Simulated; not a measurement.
# SiO2 (P3_121): the host for defect calculations, part 2 of 3

Aim: the runs on the perfect crystal SiO2 (P3_121) that a defect calculation needs first.

Plane-wave PAW DFT, r2SCAN; relaxation of the host's cell and atoms; PAW set soft_1 (the session's first sound run).

So far. Step 3 (Dielectric tensors of the host): The principal values of the electronic dielectric tensor are 2.49, 2.49 and 2.52. The principal values of the static dielectric tensor are 4.64, 4.64 and 4.86.

## (5) Self-consistent run

This step: plane-wave PAW DFT, r2SCAN; single point of the defect-free supercell, a test of its k-points; PAW set soft_1.

System of this step: SiO2 (P3_121). The cell holds 72 atoms: 24 Si and 48 O. Its edges and angles: a = 9.842 Å, b = 9.842 Å, c = 10.833 Å, α = 90.0°, β = 90.0°, γ = 120.0°.

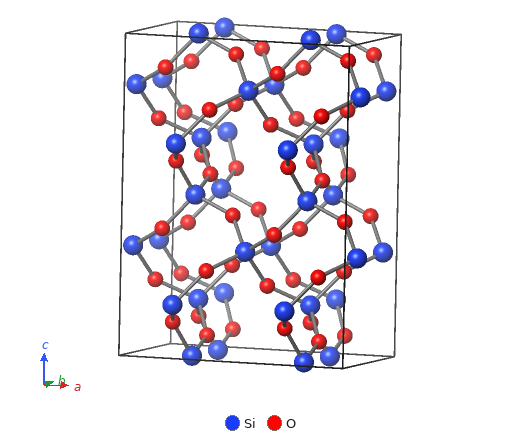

The cell of this step (silicon blue, oxygen red). Some periodic images of atoms are drawn too.

File pristine.sampling/input.yaml:

```yaml
crystal:
  lattice:
    - [9.8422041343, 0.0, 0.0]
    - [-4.9211020672, 8.5235988096, 0.0]
    - [0.0, 0.0, 10.8330695259]
  atoms:
    - { symbol: Si, position: [0.2655143582, 0.2655143582, 0.0] }
    - { symbol: Si, position: [0.0, 0.2344856418, 0.3333333334] }
    - { symbol: Si, position: [0.2344856418, 0.0, 0.1666666666] }
    - { symbol: O, position: [0.1345190254, 0.2066064985, 0.3922921182] }
    - { symbol: O, position: [0.2933935015, 0.4279125269, 0.0589587848] }
    - { symbol: O, position: [0.0720874731, 0.3654809746, 0.2256254514] }
    - { symbol: O, position: [0.2066064985, 0.1345190254, 0.1077078818] }
    - { symbol: O, position: [0.3654809746, 0.0720874731, 0.2743745486] }
    - { symbol: O, position: [0.4279125269, 0.2933935015, 0.4410412152] }
    - { symbol: Si, position: [0.2655143582, 0.2655143582, 0.5] }
    - { symbol: Si, position: [0.0, 0.2344856418, 0.8333333333] }
    - { symbol: Si, position: [0.2344856418, 0.0, 0.6666666666] }
    - { symbol: O, position: [0.1345190254, 0.2066064985, 0.8922921182] }
    - { symbol: O, position: [0.2933935015, 0.4279125269, 0.5589587848] }
    - { symbol: O, position: [0.0720874731, 0.3654809746, 0.7256254514] }
    - { symbol: O, position: [0.2066064985, 0.1345190254, 0.6077078818] }
    - { symbol: O, position: [0.3654809746, 0.0720874731, 0.7743745486] }
    - { symbol: O, position: [0.4279125269, 0.2933935015, 0.9410412152] }
    - { symbol: Si, position: [0.2655143582, 0.7655143582, 0.0] }
    - { symbol: Si, position: [0.0, 0.7344856418, 0.3333333334] }
    - { symbol: Si, position: [0.2344856418, 0.5, 0.1666666666] }
    - { symbol: O, position: [0.1345190254, 0.7066064985, 0.3922921182] }
    - { symbol: O, position: [0.2933935015, 0.9279125269, 0.0589587848] }
    - { symbol: O, position: [0.0720874731, 0.8654809746, 0.2256254514] }
    - { symbol: O, position: [0.2066064985, 0.6345190254, 0.1077078818] }
    - { symbol: O, position: [0.3654809746, 0.5720874731, 0.2743745486] }
    - { symbol: O, position: [0.4279125269, 0.7933935015, 0.4410412152] }
    - { symbol: Si, position: [0.2655143582, 0.7655143582, 0.5] }
    - { symbol: Si, position: [0.0, 0.7344856418, 0.8333333333] }
    - { symbol: Si, position: [0.2344856418, 0.5, 0.6666666666] }
    - { symbol: O, position: [0.1345190254, 0.7066064985, 0.8922921182] }
    - { symbol: O, position: [0.2933935015, 0.9279125269, 0.5589587848] }
    - { symbol: O, position: [0.0720874731, 0.8654809746, 0.7256254514] }
    - { symbol: O, position: [0.2066064985, 0.6345190254, 0.6077078818] }
    - { symbol: O, position: [0.3654809746, 0.5720874731, 0.7743745486] }
    - { symbol: O, position: [0.4279125269, 0.7933935015, 0.9410412152] }
    - { symbol: Si, position: [0.7655143582, 0.2655143582, 0.0] }
    - { symbol: Si, position: [0.5, 0.2344856418, 0.3333333334] }
    - { symbol: Si, position: [0.7344856418, 0.0, 0.1666666666] }
    - { symbol: O, position: [0.6345190254, 0.2066064985, 0.3922921182] }
    - { symbol: O, position: [0.7933935015, 0.4279125269, 0.0589587848] }
    - { symbol: O, position: [0.5720874731, 0.3654809746, 0.2256254514] }
    - { symbol: O, position: [0.7066064985, 0.1345190254, 0.1077078818] }
    - { symbol: O, position: [0.8654809746, 0.0720874731, 0.2743745486] }
    - { symbol: O, position: [0.9279125269, 0.2933935015, 0.4410412152] }
    - { symbol: Si, position: [0.7655143582, 0.2655143582, 0.5] }
    - { symbol: Si, position: [0.5, 0.2344856418, 0.8333333333] }
    - { symbol: Si, position: [0.7344856418, 0.0, 0.6666666666] }
    - { symbol: O, position: [0.6345190254, 0.2066064985, 0.8922921182] }
    - { symbol: O, position: [0.7933935015, 0.4279125269, 0.5589587848] }
    - { symbol: O, position: [0.5720874731, 0.3654809746, 0.7256254514] }
    - { symbol: O, position: [0.7066064985, 0.1345190254, 0.6077078818] }
    - { symbol: O, position: [0.8654809746, 0.0720874731, 0.7743745486] }
    - { symbol: O, position: [0.9279125269, 0.2933935015, 0.9410412152] }
    - { symbol: Si, position: [0.7655143582, 0.7655143582, 0.0] }
    - { symbol: Si, position: [0.5, 0.7344856418, 0.3333333334] }
    - { symbol: Si, position: [0.7344856418, 0.5, 0.1666666666] }
    - { symbol: O, position: [0.6345190254, 0.7066064985, 0.3922921182] }
    - { symbol: O, position: [0.7933935015, 0.9279125269, 0.0589587848] }
    - { symbol: O, position: [0.5720874731, 0.8654809746, 0.2256254514] }
    - { symbol: O, position: [0.7066064985, 0.6345190254, 0.1077078818] }
    - { symbol: O, position: [0.8654809746, 0.5720874731, 0.2743745486] }
    - { symbol: O, position: [0.9279125269, 0.7933935015, 0.4410412152] }
    - { symbol: Si, position: [0.7655143582, 0.7655143582, 0.5] }
    - { symbol: Si, position: [0.5, 0.7344856418, 0.8333333333] }
    - { symbol: Si, position: [0.7344856418, 0.5, 0.6666666666] }
    - { symbol: O, position: [0.6345190254, 0.7066064985, 0.8922921182] }
    - { symbol: O, position: [0.7933935015, 0.9279125269, 0.5589587848] }
    - { symbol: O, position: [0.5720874731, 0.8654809746, 0.7256254514] }
    - { symbol: O, position: [0.7066064985, 0.6345190254, 0.6077078818] }
    - { symbol: O, position: [0.8654809746, 0.5720874731, 0.7743745486] }
    - { symbol: O, position: [0.9279125269, 0.7933935015, 0.9410412152] }
basis:
  ecutwfc: 500
  xc_grid: 2
hamiltonian:
  xc: r2scan
  pseudopotentials: { kind: paw, paw: { folder: soft_1 } }
kpoints:
  mp_grid: { grid: [1, 1, 1], shift: [0.25, 0.25, 0.25] }
scf:
  occupations: { method: fermi_dirac, width: 0.01 }
  max_iter: 80
```

Started as:

```
> dft run input.yaml --threads 8 --pin off --max-ram 22609MiB --backend cpu --events-out ev --progress --plain --runs-dir out
```

Numbers of over 12 decimals in the logs are rounded to 6 here.

What it wrote:

```text
[...]
Crystal: 72 atoms, lattice volume = 908.797 Å³
Basis set: ecut = 500 eV, 23025 PW (Γ), exchange–correlation on 144×144×160 points (8 copies of the dense FFT grid, shifted against one another)
Bands: 264, of which v1, the nominal top of the filled ones, is band 192 counted from 1 (191 counted from 0)
Symmetry: 8 space group operations
k-points: 1
[...]
SCF iter   1: F=—  HF=-42751.397042 eV  |F-HF|=—  |Δ(HF+E_count)|=         —  Δρ=1.31e-1  dr2=1.41e2  dr2_τ=1.64e1  ethr=3.10e-3  ⟨swp⟩=6.0  Hψ=1179  notcnv=0  defer=30
[...]
SCF iter   9: F=-42722.415429 eV  HF=-42722.415429 eV  |F-HF|=1.07e-8  |Δ(HF+E_count)|=   7.17e-8  Δρ=2.72e-6  dr2=4.63e-8  dr2_τ=2.35e-9  ethr=2.37e-10  ⟨swp⟩=3.0  Hψ=559  notcnv=0
SCF 1 converged in 9 iterations: F = -42722.415429 eV  dr2 = 4.63e-8
[...]
SCF converged after 9 iterations
Free energy (F): -42722.415429 eV
[...]
Internal energy: -42722.415429 eV  (E = F + TS)
E sigma→0 (E₀):  -42722.415429 eV
Fermi energy:    5.703655 eV
[...]
```

Elapsed: 10 s, on 8 threads of Arm Neoverse V2, shared host; peak memory 2 GiB.

This step gave:

```yaml
energy_over_dense_mesh: -1.79e-4 eV/atom
```

## (6) Defect free supercell relaxed from its symmetric sites

This cell, the one that will hold the defects, is built from the relaxed host. Its coarser k-points can move the atoms a little, so it is relaxed from the symmetric sites, as the reference for the test of stability.

This step: plane-wave PAW DFT, r2SCAN; relaxation of the defect-free supercell from its symmetric sites; PAW set soft_1.

pristine.symmetric/input.yaml, as its differences from pristine.sampling/input.yaml of step 5:

```diff
@@ -89 +89,12 @@
   max_iter: 80
+output:
+  forces: true
+relax:
+  f_tol: 0.01
+  max_steps: 60
+  escape_saddle: false
+checkpoint:
+  write: "../pristine.symmetric.run"
+  compress: false
+  write_wavefunctions: false
+  write_every: 100000
```

What it wrote:

```text
[...]
Crystal: 72 atoms, lattice volume = 908.797 Å³
Basis set: ecut = 500 eV, 23025 PW (Γ), exchange–correlation on 144×144×160 points (8 copies of the dense FFT grid, shifted against one another)
Bands: 264, of which v1, the nominal top of the filled ones, is band 192 counted from 1 (191 counted from 0)
Symmetry: 8 space group operations
k-points: 1
[...]
SCF iter   1: F=—  HF=-42751.397042 eV  |F-HF|=—  |Δ(HF+E_count)|=         —  Δρ=1.31e-1  dr2=1.41e2  dr2_τ=1.64e1  ethr=3.10e-3  ⟨swp⟩=6.0  Hψ=1179  notcnv=0  defer=30
[...]
SCF iter   8: F=-42722.415428 eV  HF=-42722.415429 eV  |F-HF|=4.70e-7  |Δ(HF+E_count)|=   4.41e-6  Δρ=1.39e-5  dr2=1.29e-6  dr2_τ=5.75e-8  ethr=6.51e-10  ⟨swp⟩=3.0  Hψ=978  notcnv=0
SCF 1 converged in 8 iterations: F = -42722.415428 eV  dr2 = 1.29e-6
[...]
relax step   1: F+E_penalty+E_count = -42722.41542815 eV  Δ(F+E_penalty+E_count) = +0.000e0 eV  max|allowed force component| = 5.775e-3 eV/Å  Δτ_max = 0.0000 Å  (8 SCF iters, dr2 threshold 2.50e-6 eV, accepted)
[...]
SCF iter   3: F=-42722.415429 eV  HF=-42722.415429 eV  |F-HF|=6.21e-8  |Δ(HF+E_count)|=   9.60e-8  Δρ=2.05e-6  dr2=5.56e-8  dr2_τ=1.55e-9  ethr=2.60e-11  ⟨swp⟩=4.0  Hψ=626  notcnv=0
SCF 2 converged in 3 iterations: F = -42722.415429 eV  dr2 = 5.56e-8
relax step   2: F+E_penalty+E_count = -42722.41542870 eV  Δ(F+E_penalty+E_count) = -5.538e-7 eV  max|allowed force component| = 5.827e-3 eV/Å  Δτ_max = 0.0000 Å  (3 SCF iters, accepted)
[...]
SCF iter   2: F=-42722.415429 eV  HF=-42722.415429 eV  |F-HF|=2.80e-8  |Δ(HF+E_count)|=   3.74e-8  Δρ=1.33e-6  dr2=2.48e-8  dr2_τ=5.35e-10  ethr=1.44e-11  ⟨swp⟩=3.0  Hψ=581  notcnv=0
SCF 3 converged in 2 iterations: F = -42722.415429 eV  dr2 = 2.48e-8
SCF converged after 2 iterations
Free energy (F): -42722.415429 eV
[...]
Internal energy: -42722.415429 eV  (E = F + TS)
E sigma→0 (E₀):  -42722.415429 eV
Fermi energy:    5.703646 eV
[...]
--- Forces (eV/Å), atoms counted from 1 ---
  atom   1  Si     0.00134677     0.00193437     0.00000967
  atom   2  Si     0.00185193     0.00170788     0.00181456
  atom   3  Si     0.00013228     0.00238948    -0.00192853
  atom   4  O     -0.00259788    -0.00105305    -0.00574917
  atom   5  O      0.00261662     0.00132058    -0.00170434
  atom   6  O     -0.00000425    -0.00428441    -0.00202659
  atom   7  O      0.00076954    -0.00289261     0.00582734
  atom   8  O     -0.00392564    -0.00172142     0.00181812
  atom   9  O     -0.00026897     0.00246328     0.00193798
  atom  10  Si     0.00134677     0.00193437     0.00000967
  atom  11  Si     0.00185193     0.00170788     0.00181456
  atom  12  Si     0.00013228     0.00238948    -0.00192853
  atom  13  O     -0.00259788    -0.00105305    -0.00574917
  atom  14  O      0.00261662     0.00132058    -0.00170434
  atom  15  O     -0.00000425    -0.00428441    -0.00202659
  atom  16  O      0.00076954    -0.00289261     0.00582734
  atom  17  O     -0.00392564    -0.00172142     0.00181812
  atom  18  O     -0.00026897     0.00246328     0.00193798
  atom  19  Si     0.00134677     0.00193437     0.00000967
  atom  20  Si     0.00185193     0.00170788     0.00181456
  atom  21  Si     0.00013228     0.00238948    -0.00192853
  atom  22  O     -0.00259788    -0.00105305    -0.00574917
  atom  23  O      0.00261662     0.00132058    -0.00170434
  atom  24  O     -0.00000425    -0.00428441    -0.00202659
  atom  25  O      0.00076954    -0.00289261     0.00582734
  atom  26  O     -0.00392564    -0.00172142     0.00181812
  atom  27  O     -0.00026897     0.00246328     0.00193798
  atom  28  Si     0.00134677     0.00193437     0.00000967
  atom  29  Si     0.00185193     0.00170788     0.00181456
  atom  30  Si     0.00013228     0.00238948    -0.00192853
  atom  31  O     -0.00259788    -0.00105305    -0.00574917
  atom  32  O      0.00261662     0.00132058    -0.00170434
  atom  33  O     -0.00000425    -0.00428441    -0.00202659
  atom  34  O      0.00076954    -0.00289261     0.00582734
  atom  35  O     -0.00392564    -0.00172142     0.00181812
  atom  36  O     -0.00026897     0.00246328     0.00193798
  atom  37  Si     0.00134677     0.00193437     0.00000967
  atom  38  Si     0.00185193     0.00170788     0.00181456
  atom  39  Si     0.00013228     0.00238948    -0.00192853
  atom  40  O     -0.00259788    -0.00105305    -0.00574917
[...]
atom  61  O      0.00076954    -0.00289261     0.00582734
  atom  62  O     -0.00392564    -0.00172142     0.00181812
  atom  63  O     -0.00026897     0.00246328     0.00193798
  atom  64  Si     0.00134677     0.00193437     0.00000967
  atom  65  Si     0.00185193     0.00170788     0.00181456
  atom  66  Si     0.00013228     0.00238948    -0.00192853
  atom  67  O     -0.00259788    -0.00105305    -0.00574917
  atom  68  O      0.00261662     0.00132058    -0.00170434
  atom  69  O     -0.00000425    -0.00428441    -0.00202659
  atom  70  O      0.00076954    -0.00289261     0.00582734
  atom  71  O     -0.00392564    -0.00172142     0.00181812
  atom  72  O     -0.00026897     0.00246328     0.00193798
  max |Σ_I F_I| component: 1.09e-3 eV/Å
--- Relaxed structure (2 steps of the walk, 2 accepted, 0 SCFs on fresh bases) ---
  F+E_penalty+E_count = -42722.41542870 eV   max|allowed force component| = 5.827e-3 eV/Å
  atoms:
    - { symbol: Si, position: [0.2655143582, 0.265514, 4.1376367353436905e-17] }
    - { symbol: Si, position: [1.3877787807814457e-17, 0.2344856418, 0.333333] }
    - { symbol: Si, position: [0.234486, 0, 0.166667] }
    - { symbol: O, position: [0.1345190254, 0.206606, 0.392292] }
    - { symbol: O, position: [0.293394, 0.427913, 0.058959] }
    - { symbol: O, position: [0.072087, 0.3654809746, 0.225625] }
    - { symbol: O, position: [0.2066064985, 0.1345190254, 0.107708] }
    - { symbol: O, position: [0.3654809746, 0.0720874731, 0.274375] }
    - { symbol: O, position: [0.427913, 0.2933935015, 0.441041] }
    - { symbol: Si, position: [0.2655143582, 0.265514, 0.5] }
    - { symbol: Si, position: [1.3877787807814457e-17, 0.2344856418, 0.833333] }
    - { symbol: Si, position: [0.234486, 0, 0.666667] }
    - { symbol: O, position: [0.1345190254, 0.206606, 0.892292] }
    - { symbol: O, position: [0.293394, 0.427913, 0.558959] }
    - { symbol: O, position: [0.072087, 0.3654809746, 0.725625] }
    - { symbol: O, position: [0.2066064985, 0.1345190254, 0.607708] }
    - { symbol: O, position: [0.3654809746, 0.0720874731, 0.774375] }
    - { symbol: O, position: [0.427913, 0.2933935015, 0.941041] }
    - { symbol: Si, position: [0.265514, 0.765514, 4.1376367353436905e-17] }
    - { symbol: Si, position: [-5.551115123125783e-17, 0.7344856418, 0.333333] }
    - { symbol: Si, position: [0.234486, 0.5, 0.166667] }
    - { symbol: O, position: [0.1345190254, 0.7066064985, 0.392292] }
    - { symbol: O, position: [0.293394, 0.927913, 0.058959] }
    - { symbol: O, position: [0.072087, 0.865481, 0.225625] }
    - { symbol: O, position: [0.206606, 0.634519, 0.107708] }
    - { symbol: O, position: [0.365481, 0.5720874731, 0.274375] }
    - { symbol: O, position: [0.427913, 0.7933935015, 0.441041] }
    - { symbol: Si, position: [0.265514, 0.765514, 0.5] }
    - { symbol: Si, position: [-5.551115123125783e-17, 0.7344856418, 0.833333] }
    - { symbol: Si, position: [0.234486, 0.5, 0.666667] }
    - { symbol: O, position: [0.1345190254, 0.7066064985, 0.892292] }
    - { symbol: O, position: [0.293394, 0.927913, 0.558959] }
    - { symbol: O, position: [0.072087, 0.865481, 0.725625] }
    - { symbol: O, position: [0.206606, 0.634519, 0.607708] }
    - { symbol: O, position: [0.365481, 0.5720874731, 0.774375] }
    - { symbol: O, position: [0.427913, 0.7933935015, 0.941041] }
    - { symbol: Si, position: [0.7655143582, 0.265514, 4.1376367353436905e-17] }
    - { symbol: Si, position: [0.5, 0.234486, 0.333333] }
    - { symbol: Si, position: [0.734486, 0.0, 0.166667] }
    - { symbol: O, position: [0.6345190254, 0.2066064985, 0.392292] }
    - { symbol: O, position: [0.793394, 0.427913, 0.058959] }
    - { symbol: O, position: [0.5720874731, 0.3654809746, 0.225625] }
    - { symbol: O, position: [0.706606, 0.1345190254, 0.107708] }
    - { symbol: O, position: [0.8654809746, 0.0720874731, 0.274375] }
    - { symbol: O, position: [0.9279125269, 0.293394, 0.441041] }
    - { symbol: Si, position: [0.7655143582, 0.265514, 0.5] }
    - { symbol: Si, position: [0.5, 0.234486, 0.833333] }
    - { symbol: Si, position: [0.734486, 0.0, 0.666667] }
    - { symbol: O, position: [0.6345190254, 0.2066064985, 0.892292] }
    - { symbol: O, position: [0.793394, 0.427913, 0.558959] }
    - { symbol: O, position: [0.5720874731, 0.3654809746, 0.725625] }
    - { symbol: O, position: [0.706606, 0.1345190254, 0.607708] }
    - { symbol: O, position: [0.8654809746, 0.0720874731, 0.774375] }
    - { symbol: O, position: [0.9279125269, 0.293394, 0.941041] }
    - { symbol: Si, position: [0.765514, 0.765514, 4.1376367353436905e-17] }
    - { symbol: Si, position: [0.5, 0.7344856418, 0.333333] }
    - { symbol: Si, position: [0.734486, 0.500000, 0.166667] }
    - { symbol: O, position: [0.634519, 0.7066064985, 0.392292] }
    - { symbol: O, position: [0.793394, 0.9279125269, 0.058959] }
    - { symbol: O, position: [0.5720874731, 0.8654809746, 0.225625] }
    - { symbol: O, position: [0.7066064985, 0.6345190254, 0.107708] }
    - { symbol: O, position: [0.865481, 0.5720874731, 0.274375] }
    - { symbol: O, position: [0.927913, 0.7933935015, 0.441041] }
    - { symbol: Si, position: [0.765514, 0.765514, 0.5] }
    - { symbol: Si, position: [0.5, 0.7344856418, 0.833333] }
    - { symbol: Si, position: [0.734486, 0.500000, 0.666667] }
    - { symbol: O, position: [0.634519, 0.7066064985, 0.892292] }
    - { symbol: O, position: [0.793394, 0.9279125269, 0.558959] }
    - { symbol: O, position: [0.5720874731, 0.8654809746, 0.725625] }
    - { symbol: O, position: [0.7066064985, 0.6345190254, 0.607708] }
    - { symbol: O, position: [0.865481, 0.5720874731, 0.774375] }
    - { symbol: O, position: [0.927913, 0.7933935015, 0.941041] }
```

It took 20 s on 8 threads; peak memory 2 GiB.

No atom moved by 0.005 Å in the relaxation.

[end of part 2 of 3]

[Logs are printed without paths, hosts, clocks, repeated set-up lines and the standing remarks that a program may print on its own settings, such as how far it seeks lower states.]

[Hosts, paths, dates, database ids (printed as entryN), source tags and the programs' standing remarks are cut or masked in the printed files.]

[Runs of the host that timed out are not shown.]

[For some hosts the program warned that the k-mesh of the response run may be too coarse for force constants and the static dielectric constant; such warnings are not always shown.]
